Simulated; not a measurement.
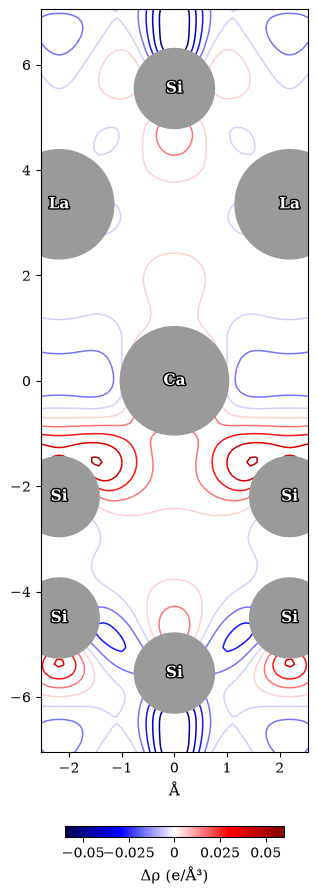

*CaLaSi4. Density of the crystal less the densities of its Ca sublattice and of the rest (La and Si), each computed alone with the atoms in place (the rest with spin, the Ca sublattice without): a map on the (100) plane of the conventional cell, with grey discs over the atomic cores. Cores are masked to 1.0 Å (Ca), 1.0 Å (La) and 0.8 Å (Si).*

Space group I-4m2. The cell comes from a database of computed structures, not from a measurement.

All numbers below come from DFT r2SCAN, scalar-relativistic, plane waves, PAW.

Core electrons are frozen (PAW), so the fields are smoothed inside the atomic spheres.

How does charge move when the Ca sublattice is put in?

Over the whole cell, outside the masked cores, the largest gain, 0.05 e/Å³, lies 1.0 Å from a silicon nucleus, and the largest loss, 0.06 e/Å³, lies 1.2 Å from a silicon nucleus.
About 0.5 e is rearranged for each Ca atom.
By Bader's partition Ca carries +1.39 e, so it gives electrons to the rest. Among metals such charges hang on how the charge between the atoms is shared out.

How much energy binds the Ca sublattice to the rest, with both frozen?

E(crystal) − E(Ca sublattice) − E(rest) is −4.7 eV for each Ca atom (negative: bound). The references are the frozen sublattices, not the elements, so this isn't a formation energy. A moment in a sublattice run without spin would make it less negative.

Cost: 3 timed runs behind this needed 14 s to 3.5 min of wall time each, on 2 threads of Arm Neoverse N1. Launch command: `dft run input.yaml --threads 2 --pin off --max-ram 4096MiB --backend cpu --events-out ev --progress --plain --runs-dir out`. The hosts were shared, and the program was a development build.
